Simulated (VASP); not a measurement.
# CuI: electron bands by LDA, PBE and r²SCAN

Marshite (CuI) (space group F4̄3m, No. 216), with a = 6.063 Å. The same cell and path were run with LDA, PBE and r²SCAN in VASP. Each set has its zero at its own valence-band top.

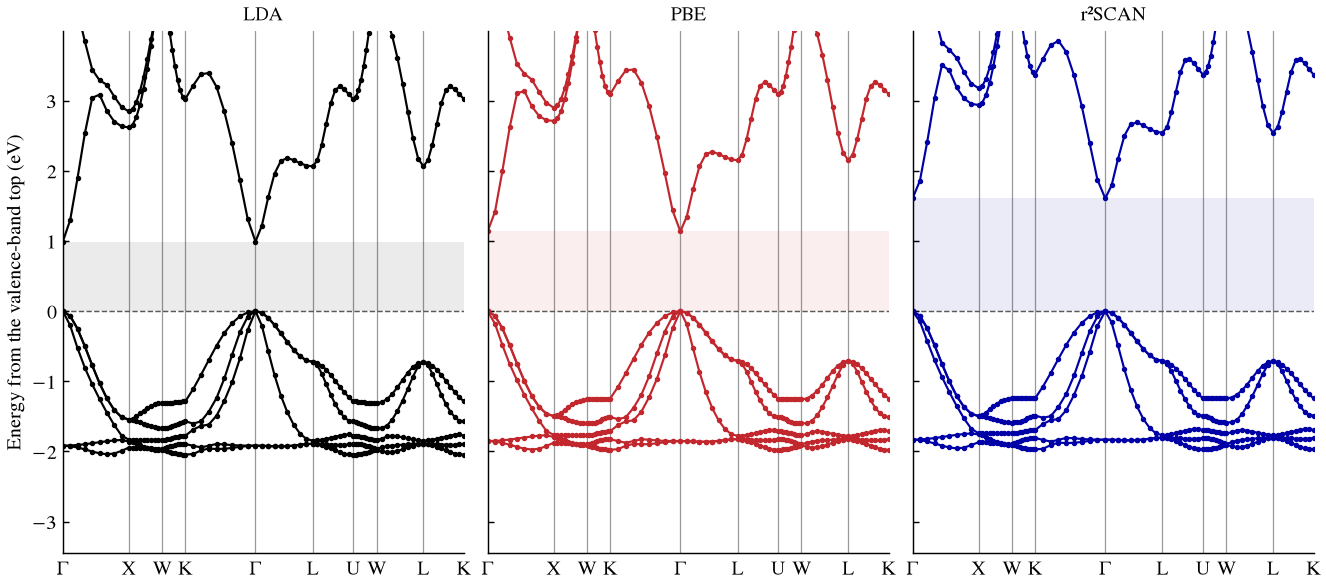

| functional | gap on the path (eV) | smallest vertical gap (eV) | valence top | conduction bottom |
| --- | --- | --- | --- | --- |
| LDA | 0.99 | 0.99 | Γ | Γ |
| PBE | 1.14 | 1.14 | Γ | Γ |
| r²SCAN | 1.61 | 1.61 | Γ | Γ |

r²SCAN gives the widest gap on this path, 1.61 eV, and LDA the narrowest, 0.99 eV: 0.62 eV apart. Both band edges stay at the same points. Spin–orbit coupling is left out; with I in the crystal it would split and shift some of these bands, gaps included.

Unless a measurement is named, the values are calculated.

Run times and hardware (VASP, SCF and bands, CuI, 2 atoms, k-mesh 6×6×6, cutoff 350 eV), all on 4 MPI ranks of Intel Xeon 6975P-C (Granite Rapids), shared host:

| level | wall time |
| --- | --- |
| LDA | 7.6 s |
| PBE | 7 s |
| r2SCAN | 29 s |
